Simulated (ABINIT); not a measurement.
# SnO2 (Cassiterite): a self-consistent loop beyond G0W0, cycle by cycle, part 2 of 2

Aim: iterate the self-energy on SnO2 (Cassiterite) and follow the gap from cycle to cycle.

ABINIT 10.8.3; PBE and many-body steps on it, plane waves. Known limits of the many-body steps: not at the basis limit; no spin-orbit coupling; coarse k mesh.

So far. Step 10 (evGW, cycle 1): Against G0W0 in ABINIT (4×4×4 mesh, 81 bands, screening to 106.1 eV, Godby-Needs plasmon pole), the gap moves by +0.634 eV. Step 13 (evGW, cycle 2): Against the cycle before, the gap moves by +0.054 eV.

## (14) Screening, 4×4×4 mesh, 81 bands, screening to 106.1 eV

This step: RPA screening on PBE, plane waves, norm-conserving pseudopotentials.

Contents of run.abi:

```
acell 3*1.0 Angstrom
rprim 
  4.738000000000 0.000000000000 0.000000000000
  0.000000000000 4.738000000000 0.000000000000
  0.000000000000 0.000000000000 3.186500000000
ntypat 2
znucl 50 8
natom 6
typat 1 1 2 2 2 2
xred 
  0.000000000000 0.000000000000 0.000000000000
  0.500000000000 0.500000000000 0.500000000000
  0.307100000000 0.307100000000 0.000000000000
  0.192900000000 0.807100000000 0.500000000000
  0.692900000000 0.692900000000 0.000000000000
  0.807100000000 0.192900000000 0.500000000000
pp_dirpath "pseudos"
pseudos "Sn.upf, O.upf"
ecut 42
ngkpt 4 4 4
nshiftk 1
shiftk 0 0 0
kptopt 1
chksymbreak 0
istwfk *1
occopt 1
irdwfk 1
optdriver 3
nband 81
ecuteps 3.9
inclvkb 2
awtr 1
symchi 1
gwcalctyp 10
mbpt_sciss 3.055 eV
nqptdm 1
qptdm 
  0 0 0
indata_prefix "in"
outdata_prefix "out"
tmpdata_prefix "tmp"
```

On the command line:

```console
$ OMP_NUM_THREADS=1 mpirun -n 4 abinit run.abi > log
```

Run time: 40 s. Hardware: 4 MPI ranks of Arm Neoverse V1, shared host; peak memory 2.3 GiB.

Numbers from this step:

| Quantity | Value |
| --- | --- |
| ε∞ with local fields, on this mesh, along the program's q direction | 3.587 |
| the same without local fields | 3.712 |
| plasma frequency | 36.20 eV |
| plane waves in the screening matrix | 177 |

This screening uses the functional's bands under a rigid shift, the mean opening of the cycle before.

## (15) Screening, 4×4×4 mesh, 81 bands, screening to 106.1 eV

This step: RPA screening on PBE from quasiparticle energies, plane waves, norm-conserving pseudopotentials.

run.abi: that of step 14 with these lines changed.

```diff
@@ -33,7 +33,23 @@
 symchi 1
+irdqps 1
 gwcalctyp 10
-mbpt_sciss 3.055 eV
-nqptdm 1
+nqptdm 17
 qptdm 
-  0 0 0
+  0.2500000000 0.0000000000 0.0000000000
+  0.5000000000 0.0000000000 0.0000000000
+  0.2500000000 0.2500000000 0.0000000000
+  0.5000000000 0.2500000000 0.0000000000
+  0.5000000000 0.5000000000 0.0000000000
+  0.0000000000 0.0000000000 0.2500000000
+  0.2500000000 0.0000000000 0.2500000000
+  0.5000000000 0.0000000000 0.2500000000
+  0.2500000000 0.2500000000 0.2500000000
+  0.5000000000 0.2500000000 0.2500000000
+  0.5000000000 0.5000000000 0.2500000000
+  0.0000000000 0.0000000000 0.5000000000
+  0.2500000000 0.0000000000 0.5000000000
+  0.5000000000 0.0000000000 0.5000000000
+  0.2500000000 0.2500000000 0.5000000000
+  0.5000000000 0.2500000000 0.5000000000
+  0.5000000000 0.5000000000 0.5000000000
 indata_prefix "in"
```

Contents of mrgscr.stdin:

```
2
merged
q0_SCR
out_SCR
1
```

On the command line:

```console
$ OMP_NUM_THREADS=1 mpirun -n 4 abinit run.abi > log; mrgscr < mrgscr.stdin
```

It took 2.2 min on 4 MPI ranks; peak memory 2.1 GiB; 8.6 min of CPU time.

This step gave:

```
plasma frequency                    : 36.20 eV
plane waves in the screening matrix : 177
```

This screening reads the quasiparticle levels of the cycle before.

## (16) evGW, cycle 3

This step: evGW on PBE, plane waves, norm-conserving pseudopotentials.

run.abi: that of step 15 with these lines changed.

```diff
@@ -27,12 +27,10 @@
 irdwfk 1
-optdriver 3
+optdriver 4
 nband 81
-ecuteps 3.9
-inclvkb 2
-awtr 1
-symchi 1
-irdqps 1
 gwcalctyp 10
-nqptdm 17
-qptdm 
+ecutsigx 42
+symsigma 1
+nkptgw 18
+kptgw 
+  0.0000000000 0.0000000000 0.0000000000
   0.2500000000 0.0000000000 0.0000000000
@@ -54,2 +52,25 @@
   0.5000000000 0.5000000000 0.5000000000
+bdgw 
+  23 40
+  23 40
+  23 40
+  23 40
+  23 40
+  23 40
+  23 40
+  23 40
+  23 40
+  23 40
+  23 40
+  23 40
+  23 40
+  23 40
+  23 40
+  23 40
+  23 40
+  23 40
+ecuteps 3.9
+irdscr 1
+ppmodel 1
+irdqps 1
 indata_prefix "in"
```

On the command line:

```console
$ OMP_NUM_THREADS=1 mpirun -n 4 abinit run.abi > log
```

It took 8.2 min on 4 MPI ranks; peak memory 3.6 GiB.

This step gave:

```
quasiparticle gap on the mesh                         : 3.483 eV
gap of the density functional on the mesh             : 1.284 eV
k of the valence top                                  : 0, 0, 0
k of the conduction bottom                            : 0, 0, 0
least direct quasiparticle gap on the computed points : 3.483 eV
```

Against the cycle before, the gap moves by +0.005 eV.

## (17) Side by side

Times are wall times on 4 MPI ranks of Arm Neoverse V1, shared host, good to a factor of about two. A run's time includes the screening step that it read.

```csv
run,mesh,bands,screening cutoff (eV),DFT gap (eV),gap on the mesh (eV),direct (eV),ε∞ used,time
G0W0,4×4×4,81,106.1,1.284,2.790,2.790,4.54,2.9 min
"evGW0, cycle 1",4×4×4,81,106.1,1.284,3.082,3.082,4.54,11 min
"evGW0, cycle 2",4×4×4,81,106.1,1.284,3.019,3.019,4.54,11 min
"evGW0, cycle 3",4×4×4,81,106.1,1.284,3.010,3.010,4.54,11 min
"evGW, cycle 1",4×4×4,81,106.1,1.284,3.424,3.424,3.70,11 min
"evGW, cycle 2",4×4×4,81,106.1,1.284,3.478,3.478,3.60,11 min
"evGW, cycle 3",4×4×4,81,106.1,1.284,3.483,3.483,3.59,11 min
```

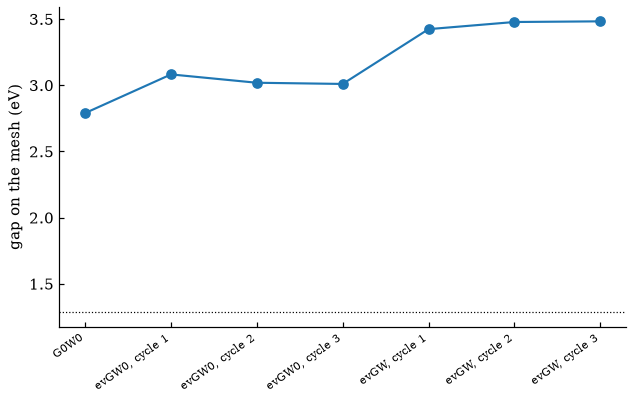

The gap through the cycles; the dotted line is the starting gap.

## (18) Results

```yaml
g0w0: 2.790 eV
evgw0_cycle_1: 3.082 eV
evgw0_cycle_2: 3.019 eV
evgw0_cycle_3: 3.010 eV
evgw_cycle_1: 3.424 eV
evgw_cycle_2: 3.478 eV
evgw_cycle_3: 3.483 eV
known_limits: not at the basis limit; no spin-orbit coupling; coarse k mesh
```

Only the bands that the input lists are updated; the others, empty or deep, keep the functional's energies or take a rigid shift. The evGW loop starts from the last levels of evGW0, so its cycles and time come on top of those. evGW0 ends at 3.01 eV, +0.22 eV from G0W0, after 3 cycles that took 25 min beside the first screening; the last moved the gap by 0.009 eV. evGW ends at 3.48 eV, +0.69 eV from G0W0, after 3 cycles that took 33 min beside the first screening; the last moved the gap by 0.005 eV. The first cycle of evGW0 takes the full correction, without the factor Z, so it overshoots the one-shot value. Against experiment, by evGW, cycle 3: the gap of 3.48 eV lies −0.12 eV from the measured 3.6 eV (kind not stated, quoted 2022). These are gaps on the mesh, at modest bands and cutoff. The calculation has static nuclei and no excitons; a measured gap holds zero-point and thermal motion, which mostly lowers it. Bands and cutoff are finite, so the gap is not at the basis limit. The miss can reach some tenths of an eV and take either sign; the mesh is an error of its own. The 4×4×4 mesh is coarse for this cell, which bears on the long-range parts of exchange and screening. In the updated screening the q = 0 part is built from Kohn-Sham bands under a rigid shift, the other q from the quasiparticle levels. The many-body steps are scalar-relativistic: spin-orbit coupling is not in them.

[Paths, hosts, dates, memory and timing lines, banners, echoed tables and standing remarks are left out of the program output.]

[Logs are printed without paths, hosts, clocks, repeated set-up lines and the standing remarks that a program may print on its own settings, such as how far it seeks lower states.]

[Runs of the session that timed out or met a known fault of the program may be left out.]

[Hosts, paths, dates, database ids (printed as entryN), source tags and the programs' standing remarks are cut or masked in the printed files.]

[G0W0 gaps are taken among the corrected bands and points alone; a level outside them can change the order at an edge.]

[Where the unnamed code stands beside ABINIT at settings called matched, ABINIT's density can come from a denser mesh and the files from another edition; pairs whose starting gaps differed by over 0.03 eV were left out, so agreement reads better than it is.]
